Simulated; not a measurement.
# CHGeO (doublet): correlated methods under varied settings

Aim: run CHGeO (doublet) at one geometry under a spread of methods and options, and see what each costs and gives.

Program: an electronic-structure code, Gaussian basis. Level of theory: the settings change from run to run. These are calculated values, not measurements.

20 further runs of the same task are left out: 10 that didn't finish, 10 set aside as unsound or not needed.

## 1. The system

The geometry is a PBE0/def2-TZVP stationary point (not a proven minimum). No spin-orbit coupling is included. The filled d shell of Ge may be among the frozen orbitals whatever the setting's name suggests; the logs give the count.

4 atoms, charge 0, spin multiplicity 2.

Atoms are counted from 1 here; the program's logs count them from 0.

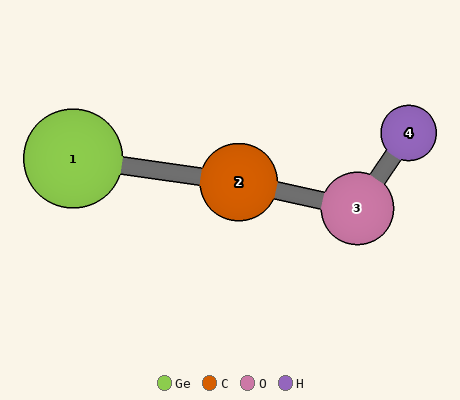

The structure; germanium green, carbon orange, oxygen pink, hydrogen purple; atoms are numbered from 1 in the order of the file.

## 2. CCSD on ROHF/cc-pVDZ

in.yaml reads:

```yaml
crystal:
  periodic: [false, false, false]
  atoms:
    - {symbol: Ge, position_ang: [-0.000004, -0.160430, 2.081234]}
    - {symbol: C, position_ang: [0.000037, -0.167331, 0.306926]}
    - {symbol: O, position_ang: [-0.000016, -0.271400, -0.979246]}
    - {symbol: H, position_ang: [-0.000016, 0.599161, -1.408914]}
basis:
  gaussian: {orbitals: cc-pVDZ}
magnetization: {spin_polarized: false, initial_magnetization: 1}
correlation: {method: ccsd, electrons: outside_noble_gas}
output: {forces: true}
```

Launch:

```bash
$ dft run in.yaml --threads 1 --pin off --events-out ev --progress --plain --max-ram 2393MiB
```

The log of the run:

```text
Functional definition: HF
  name "HF"
  cite "Fock, Z. Phys. 61, 126 (1930) doi:10.1007/BF01340294"
  parent pbe
  exchange = exact_x
  correlation = 0
635 factors; integrals over basis functions are off by at most 1.1e-3 eV
mean field evaluation 1: about -59551.9275 eV, gradient 2.0e1 eV
mean field evaluation 2: about -59551.9766 eV, gradient 2.0e1 eV
mean field evaluation 4: about -59553.1037 eV, gradient 3.9e0 eV
mean field evaluation 8: about -59553.1599 eV, gradient 5.3e-1 eV
mean field evaluation 16: about -59553.1635 eV, gradient 1.4e-6 eV
mean field evaluation 32: about -59553.1241 eV, gradient 9.0e-1 eV
mean field evaluation 64: about -59552.8754 eV, gradient 7.5e-1 eV
mean field evaluation 96: about -59549.9473 eV, gradient 1.0e0 eV
mean field evaluation 128: about -59552.8210 eV, gradient 2.2e-1 eV
mean field evaluation 160: about -59549.9590 eV, gradient 1.2e-1 eV
mean field -59553.16346175 eV, -2188.5383906354 hartree, gradient 1.4e-6 eV, S^2 0.750000; 8 other end points of the search recorded, 0 dependent functions left out
mean field evaluation 192: about -59553.3216 eV, gradient 1.6e0 eV
mean field evaluation 224: about -59553.3771 eV, gradient 2.0e-1 eV
determinant -59553.16346175 eV, -2188.5383906354 hartree, with singles and doubles -59564.13096059 eV, -2188.9414387836 hartree
determinant -59552.82325651 eV, -2188.5258883233 hartree, with singles and doubles -59563.66400505 eV, -2188.9242784840 hartree
determinant -59549.95813138 eV, -2188.4205969170 hartree, with singles and doubles -59560.50809439 eV, -2188.8083009064 hartree
determinant -59553.16346175 eV, -2188.5383906354 hartree, with singles and doubles -59564.13128432 eV, -2188.9414506804 hartree
determinant -59552.82325651 eV, -2188.5258883233 hartree, with singles and doubles -59563.66440918 eV, -2188.9242933355 hartree
16 core orbitals not correlated: weight in the atoms' cores, before any rotation towards them, 0.998 or more for the frozen orbitals, at most 0.001 for the correlated occupied ones
reference -59553.16346175 eV, -2188.5383906354 hartree; 8, 7 occupied and 36, 37 virtual orbitals, 635 factors
second order -10.35444218 eV of doubles, -0.03742258 eV of singles
cycle   1  -10.96782375 eV  change   -1.2e-6 eV  update   4.0e-6
cycle   2  -10.96782451 eV  change   -7.6e-7 eV  update   2.9e-6
cycle   3  -10.96782388 eV  change    6.3e-7 eV  update   1.5e-6
cycle   4  -10.96782248 eV  change    1.4e-6 eV  update   6.7e-7
cycle   5  -10.96782302 eV  change   -5.4e-7 eV  update   1.9e-7
the calculation of the forces begins
Total energy: -59564.13128477 eV, -2188.9414506971 hartree
Atom 0 at    -0.000004    -0.160430     2.081234 Å, force     0.000035     0.022512     0.891957 eV/Å
Atom 1 at     0.000037    -0.167331     0.306926 Å, force    -0.000069     0.164405     0.039232 eV/Å
Atom 2 at    -0.000016    -0.271400    -0.979246 Å, force     0.000020    -0.406016    -1.026700 eV/Å
Atom 3 at    -0.000016     0.599161    -1.408914 Å, force     0.000014     0.219099     0.095511 eV/Å
Dipole moment:    -0.000007     0.294262    -0.402434 e Å
```

It took 13 s on 1 thread of Arm Neoverse V2, shared host.

From the report: correlation -10.9678 eV; T1 0.024; largest double amplitude 0.13.

## 3. MP2 on UHF/6-31G

in.yaml: that of step 2 with these lines changed.

```diff
@@ -8,5 +8,6 @@
 basis:
-  gaussian: {orbitals: cc-pVDZ}
-magnetization: {spin_polarized: false, initial_magnetization: 1}
-correlation: {method: ccsd, electrons: outside_noble_gas}
+  gaussian: {orbitals: 6-31G, point_charges: [{charge: 1.00, position_ang: [4.095, 0.599, 0.858]}]}
+magnetization: {spin_polarized: true, initial_magnetization: 1}
+correlation: {method: mp2, electrons: all}
+scf: {lower_state_search: off}
 output: {forces: true}
```

Launched as before.

The log of the run:

```text
Functional definition: HF
  name "HF"
  cite "Fock, Z. Phys. 61, 126 (1930) doi:10.1007/BF01340294"
  parent pbe
  exchange = exact_x
  correlation = 0
these checks for a lower state are left out or cut short: starts, cluster_reference, orbital_swaps, neighbouring_geometries, increment
484 factors; integrals over basis functions are off by at most 3.8e-4 eV
mean field evaluation 1: about -59542.0918 eV, gradient 1.3e1 eV
mean field evaluation 2: about -59542.1672 eV, gradient 1.3e1 eV
mean field evaluation 4: about -59543.1345 eV, gradient 2.4e0 eV
mean field evaluation 8: about -59543.1832 eV, gradient 4.6e-1 eV
mean field evaluation 16: about -59543.3007 eV, gradient 1.4e0 eV
mean field -59543.39072071 eV, -2188.1792490263 hartree, gradient 2.8e-7 eV, S^2 1.201195; 0 other end points of the search recorded, 0 dependent functions left out
reference -59543.39072071 eV, -2188.1792490263 hartree; 24, 23 occupied and 25, 26 virtual orbitals, 484 factors
second order -11.88232448 eV of doubles, -0.00000000 eV of singles
the calculation of the forces begins
mean field evaluation 32: about -59543.3907 eV, gradient 2.8e-7 eV
Total energy: -59555.27304519 eV, -2188.6159163967 hartree
Atom 0 at    -0.000004    -0.160430     2.081234 Å, force    -0.040517    -0.086178    -0.094021 eV/Å
Atom 1 at     0.000037    -0.167331     0.306926 Å, force     0.394567    -0.204510     1.880814 eV/Å
Atom 2 at    -0.000016    -0.271400    -0.979246 Å, force    -0.633189    -0.238634    -0.885384 eV/Å
Atom 3 at    -0.000016     0.599161    -1.408914 Å, force     0.335153     0.461045    -0.934734 eV/Å
Dipole moment:    -0.206531     0.284868    -0.394595 e Å
Checks for a lower state left out: starts, cluster_reference, orbital_swaps, neighbouring_geometries, increment
```

It took 1.8 s on 1 thread of Arm Neoverse V2, shared host.

From the report: ⟨S²⟩ of the determinant 1.201 (pure doublet: 0.75).

## 4. CCSD(T) on ROHF/cc-pVDZ

in.yaml reads:

```yaml
crystal:
  periodic: [false, false, false]
  atoms:
    - {symbol: Ge, position_ang: [-0.000004, -0.160430, 2.081234]}
    - {symbol: C, position_ang: [0.000037, -0.167331, 0.306926]}
    - {symbol: O, position_ang: [-0.000016, -0.271400, -0.979246]}
    - {symbol: H, position_ang: [-0.000016, 0.599161, -1.408914]}
basis:
  gaussian: {orbitals: cc-pVDZ}
magnetization: {spin_polarized: false, initial_magnetization: 1}
correlation: {method: ccsd_t, electrons: outside_noble_gas}
accuracy: high
scf: {lower_state_search: full}
output: {forces: true}
```

The command is unchanged.

The log of the run:

```text
Functional definition: HF
  name "HF"
  cite "Fock, Z. Phys. 61, 126 (1930) doi:10.1007/BF01340294"
  parent pbe
  exchange = exact_x
  correlation = 0
1203 factors; integrals over basis functions are off by at most 4.7e-9 eV
mean field evaluation 1: about -59551.9639 eV, gradient 2.0e1 eV
mean field evaluation 2: about -59551.9731 eV, gradient 2.0e1 eV
mean field evaluation 4: about -59553.1048 eV, gradient 3.9e0 eV
mean field evaluation 8: about -59553.1619 eV, gradient 2.0e-1 eV
mean field evaluation 16: about -59552.8310 eV, gradient 1.1e1 eV
mean field evaluation 32: about -59551.5926 eV, gradient 7.8e0 eV
mean field evaluation 64: about -59552.8759 eV, gradient 5.3e0 eV
mean field evaluation 96: about -59552.9101 eV, gradient 3.8e0 eV
mean field evaluation 128: about -59470.7153 eV, gradient 9.0e1 eV
mean field evaluation 160: about -59550.4060 eV, gradient 8.4e0 eV
mean field evaluation 192: about -59552.8234 eV, gradient 3.5e-3 eV
mean field evaluation 224: about -59549.9583 eV, gradient 3.8e-3 eV
mean field -59553.16359259 eV, -2188.5383954435 hartree, gradient 5.5e-8 eV, S^2 0.750000; 13 other end points of the search recorded, 0 dependent functions left out
mean field evaluation 256: about -59553.3778 eV, gradient 7.6e-2 eV
mean field evaluation 288: about -59553.1594 eV, gradient 7.9e-2 eV
determinant -59553.16359259 eV, -2188.5383954435 hartree, with singles and doubles -59564.13109713 eV, -2188.9414438014 hartree
determinant -59552.82338718 eV, -2188.5258931255 hartree, with singles and doubles -59563.66414389 eV, -2188.9242835862 hartree
determinant -59549.95826962 eV, -2188.4206019971 hartree, with singles and doubles -59560.50831211 eV, -2188.8083089075 hartree
determinant -59553.16359259 eV, -2188.5383954435 hartree, with singles and doubles -59564.13142109 eV, -2188.9414557066 hartree
determinant -59552.82338718 eV, -2188.5258931255 hartree, with singles and doubles -59563.66454237 eV, -2188.9242982302 hartree
16 core orbitals not correlated: weight in the atoms' cores, before any rotation towards them, 0.998 or more for the frozen orbitals, at most 0.001 for the correlated occupied ones
reference -59553.16359259 eV, -2188.5383954435 hartree; 8, 7 occupied and 36, 37 virtual orbitals, 1203 factors
second order -10.35447174 eV of doubles, -0.03742266 eV of singles
cycle   1  -10.96782933 eV  change   -8.3e-7 eV  update   4.0e-6
cycle   2  -10.96783051 eV  change   -1.2e-6 eV  update   2.9e-6
cycle   3  -10.96782955 eV  change    9.7e-7 eV  update   1.5e-6
cycle   4  -10.96782815 eV  change    1.4e-6 eV  update   6.7e-7
cycle   5  -10.96782888 eV  change   -7.3e-7 eV  update   1.9e-7
cycle   6  -10.96782918 eV  change   -3.0e-7 eV  update   1.1e-7
cycle   7  -10.96782916 eV  change    1.9e-8 eV  update   5.8e-8
cycle   8  -10.96782920 eV  change   -3.6e-8 eV  update   4.1e-8
cycle   9  -10.96782908 eV  change    1.2e-7 eV  update   1.0e-7
cycle  10  -10.96782909 eV  change   -6.7e-9 eV  update   3.8e-8
cycle  11  -10.96782909 eV  change    5.0e-9 eV  update   1.9e-8
cycle  12  -10.96782908 eV  change    6.4e-9 eV  update   1.3e-8
cycle  13  -10.96782907 eV  change    5.7e-9 eV  update   1.1e-8
cycle  14  -10.96782907 eV  change  -9.6e-10 eV  update   9.6e-9
cycle  15  -10.96782908 eV  change   -1.5e-9 eV  update   8.0e-9
cycle  16  -10.96782908 eV  change   -3.0e-9 eV  update   4.6e-9
cycle  17  -10.96782908 eV  change   9.8e-10 eV  update   2.3e-9
cycle  18  -10.96782908 eV  change    2.0e-9 eV  update   1.1e-9
cycle  19  -10.96782908 eV  change   2.6e-10 eV  update  4.6e-10
perturbative correction -0.44235265 eV, -0.0162561601 hartree
the calculation of the forces begins
Total energy: -59564.57377432 eV, -2188.9577118879 hartree
Atom 0 at    -0.000004    -0.160430     2.081234 Å, force     0.000022     0.020771     1.265402 eV/Å
Atom 1 at     0.000037    -0.167331     0.306926 Å, force    -0.000042     0.187015    -0.161744 eV/Å
Atom 2 at    -0.000016    -0.271400    -0.979246 Å, force     0.000006    -0.533374    -1.150316 eV/Å
Atom 3 at    -0.000016     0.599161    -1.408914 Å, force     0.000014     0.325588     0.046659 eV/Å
Dipole moment:    -0.000007     0.292001    -0.439160 e Å
```

Run time: 33 s. Hardware: 1 thread of Arm Neoverse V2, shared host; peak memory 0.35 GiB.

From the report: correlation -11.4102 eV; T1 0.024; largest double amplitude 0.13.

## 5. CCSD(T) on ROHF/cc-pVDZ

in.yaml: that of step 4 with these lines changed.

```diff
@@ -10,5 +10,5 @@
 magnetization: {spin_polarized: false, initial_magnetization: 1}
-correlation: {method: ccsd_t, electrons: outside_noble_gas}
+correlation: {method: ccsd_t, electrons: valence}
 accuracy: high
-scf: {lower_state_search: full}
+scf: {omitted_lower_state_checks: [cluster_reference]}
 output: {forces: true}
```

The command is unchanged.

The log of the run:

```text
Functional definition: HF
  name "HF"
  cite "Fock, Z. Phys. 61, 126 (1930) doi:10.1007/BF01340294"
  parent pbe
  exchange = exact_x
  correlation = 0
these checks for a lower state are left out or cut short: cluster_reference
1203 factors; integrals over basis functions are off by at most 4.7e-9 eV
mean field evaluation 1: about -59551.9639 eV, gradient 2.0e1 eV
mean field evaluation 2: about -59551.9731 eV, gradient 2.0e1 eV
mean field evaluation 4: about -59553.1048 eV, gradient 3.9e0 eV
mean field evaluation 8: about -59553.1619 eV, gradient 2.0e-1 eV
mean field evaluation 16: about -59553.1240 eV, gradient 9.0e-1 eV
mean field evaluation 32: about -59552.8234 eV, gradient 1.2e-2 eV
mean field -59553.16359259 eV, -2188.5383954435 hartree, gradient 5.5e-8 eV, S^2 0.750000; 6 other end points of the search recorded, 0 dependent functions left out
11 core orbitals not correlated: weight in the atoms' cores, before any rotation towards them, 1.000 or more for the frozen orbitals, at most 0.000 for the correlated occupied ones
reference -59553.16359259 eV, -2188.5383954435 hartree; 13, 12 occupied and 36, 37 virtual orbitals, 1203 factors
second order -10.85842008 eV of doubles, -0.03851630 eV of singles
cycle   1  -10.96819622 eV  change   -7.0e-2 eV  update   1.1e-1
cycle   2  -11.34419201 eV  change   -3.8e-1 eV  update   3.6e-2
cycle   3  -11.45232030 eV  change   -1.1e-1 eV  update   2.3e-2
cycle   4  -11.45389544 eV  change   -1.6e-3 eV  update   8.2e-3
cycle   5  -11.45342375 eV  change    4.7e-4 eV  update   4.3e-3
cycle   6  -11.45396866 eV  change   -5.4e-4 eV  update   1.6e-3
cycle   7  -11.45368760 eV  change    2.8e-4 eV  update   7.8e-4
cycle   8  -11.45371878 eV  change   -3.1e-5 eV  update   3.6e-4
cycle   9  -11.45382450 eV  change   -1.1e-4 eV  update   1.7e-4
cycle  10  -11.45375255 eV  change    7.2e-5 eV  update   7.7e-5
cycle  11  -11.45377655 eV  change   -2.4e-5 eV  update   3.8e-5
cycle  12  -11.45378143 eV  change   -4.9e-6 eV  update   1.7e-5
cycle  13  -11.45378918 eV  change   -7.8e-6 eV  update   8.4e-6
cycle  14  -11.45378923 eV  change   -4.5e-8 eV  update   4.3e-6
cycle  15  -11.45378788 eV  change    1.3e-6 eV  update   2.4e-6
cycle  16  -11.45378717 eV  change    7.2e-7 eV  update   1.3e-6
cycle  17  -11.45378706 eV  change    1.0e-7 eV  update   5.3e-7
cycle  18  -11.45378716 eV  change   -9.7e-8 eV  update   2.1e-7
cycle  19  -11.45378723 eV  change   -7.1e-8 eV  update   9.4e-8
cycle  20  -11.45378727 eV  change   -4.0e-8 eV  update   5.7e-8
cycle  21  -11.45378727 eV  change  -8.7e-10 eV  update   3.8e-8
cycle  22  -11.45378742 eV  change   -1.5e-7 eV  update   1.1e-7
cycle  23  -11.45378743 eV  change   -8.5e-9 eV  update   3.7e-8
cycle  24  -11.45378745 eV  change   -2.2e-8 eV  update   2.0e-8
cycle  25  -11.45378746 eV  change   -4.0e-9 eV  update   1.5e-8
cycle  26  -11.45378746 eV  change   8.0e-10 eV  update   1.2e-8
cycle  27  -11.45378746 eV  change   -3.0e-9 eV  update   1.0e-8
cycle  28  -11.45378745 eV  change    3.2e-9 eV  update   8.6e-9
cycle  29  -11.45378746 eV  change   -1.8e-9 eV  update   5.8e-9
cycle  30  -11.45378746 eV  change   7.7e-10 eV  update   3.3e-9
cycle  31  -11.45378746 eV  change  -4.2e-10 eV  update   1.6e-9
perturbative correction -0.47495484 eV, -0.0174542684 hartree
the calculation of the forces begins
Total energy: -59565.09233489 eV, -2188.9767686374 hartree
Atom 0 at    -0.000004    -0.160430     2.081234 Å, force     0.000026     0.020207     1.053423 eV/Å
Atom 1 at     0.000037    -0.167331     0.306926 Å, force    -0.000047     0.185368     0.016981 eV/Å
Atom 2 at    -0.000016    -0.271400    -0.979246 Å, force     0.000007    -0.532962    -1.117413 eV/Å
Atom 3 at    -0.000016     0.599161    -1.408914 Å, force     0.000014     0.327387     0.047009 eV/Å
Dipole moment:    -0.000007     0.292161    -0.447321 e Å
Checks for a lower state left out: cluster_reference
```

Run time: 54 s. Hardware: 1 thread of Arm Neoverse V2, shared host; peak memory 0.46 GiB.

From the report: correlation -11.9287 eV; T1 0.019; largest double amplitude 0.13.

## 6. All runs side by side

Where basis and cores are those of an earlier UCCSDT(Q)/cc-pVDZ run (-59564.6540 eV), and the state is the same kind, the miss against it is given.

| level | correlated | functions | energy (eV) | from UCCSDT(Q) (meV) | time |
| --- | --- | --- | --- | --- | --- |
| CCSD on ROHF/cc-pVDZ | outside noble gas | 60 | -59564.1313 | 522.7 | 13 s |
| MP2 on UHF/6-31G (beside a point charge) | all | 49 | -59555.2730 |  | 1.8 s |
| CCSD(T) on ROHF/cc-pVDZ | outside noble gas | 60 | -59564.5738 | 80.2 | 33 s |
| CCSD(T) on ROHF/cc-pVDZ | valence | 60 | -59565.0923 |  | 54 s |

## 7. Results

| quantity | value |
| --- | --- |
| runs | 4 |
| quickest | MP2 on UHF/6-31G (beside a point charge), 1.8 s |
| slowest | CCSD(T) on ROHF/cc-pVDZ, 54 s |

What this shows: Total energies in different bases, with other cores or another treatment of relativity can't be set against each other. CCSD(T) on ROHF/cc-pVDZ took 30 times as long as MP2 on UHF/6-31G (beside a point charge); the jobs differ in more than the method. Among the correlated runs with a miss given, it spans +80 to +523 meV.
